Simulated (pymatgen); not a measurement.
# SrCo₂P₂ with part of its Sr replaced by Ca

SrCo₂P₂ (space group I4/mmm, No. 139), a = 3.794 Å and c = 11.610 Å. Kinematic patterns for Cu Kα radiation (1.5418 Å), with 5 %, 40 % and 50 % of the Sr atoms replaced at random by Ca. Each pattern is scaled to its strongest line.

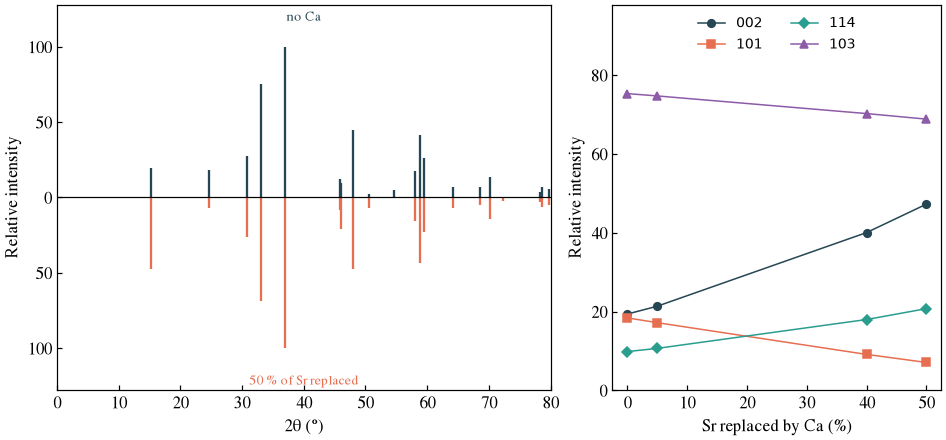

(002) at 15.26° changes most, from 19 % of the strongest line to 47 %. Ca has 20 electrons, Sr 38, so the site scatters X-rays less strongly, and lines in which it adds to or cancels the other atoms grow or fade. The cell was kept fixed, so the lines stay where they are; in a real solid solution the lattice constants would change too and shift them.

Values given without a source come from calculations.

What the underlying runs cost (pymatgen, X-ray powder pattern, SrCo2P2): 4 runs, 1.7 to 1.8 s each, on 1 thread of Intel Xeon Platinum 8259CL at 2.50GHz (Skylake/Cascade Lake), shared host.
